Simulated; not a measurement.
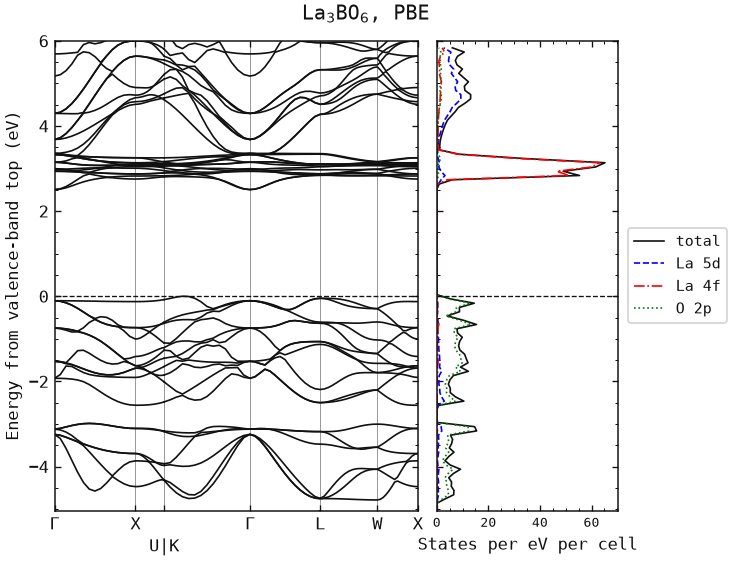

Band structure and density of states. Energies are counted from the top of the valence band. The partial curves are projected on Löwdin-orthogonalised atomic shells.

Which Bravais lattice do the labels of the path belong to?

A face-centred cubic lattice: the path Γ–X–U|K–Γ–L–W–X runs through the special points of its Brillouin zone.

The material is La3BO6, space group Fm-3m, 10 atoms in the cell.

DFT PBE, scalar-relativistic, plane waves, PAW, no spin polarisation, 6×6×6 k mesh.

Read off the fundamental gap and say whether it is direct.

The bands leave a gap. The gap along this path is 2.50 eV and indirect, from the valence-band top between K and Γ to the conduction-band bottom at Γ; the smallest direct gap is 2.61 eV, at Γ.

The structure is an invented one, so it need not be a known or stable phase.

Time and hardware: the PBE single point behind this (10 atoms in its input) took 2 min of wall time on one thread of Intel Xeon Platinum 8259CL (Skylake/Cascade Lake), with a peak memory of 0.68 GiB. The host was shared, and the program was a development build.
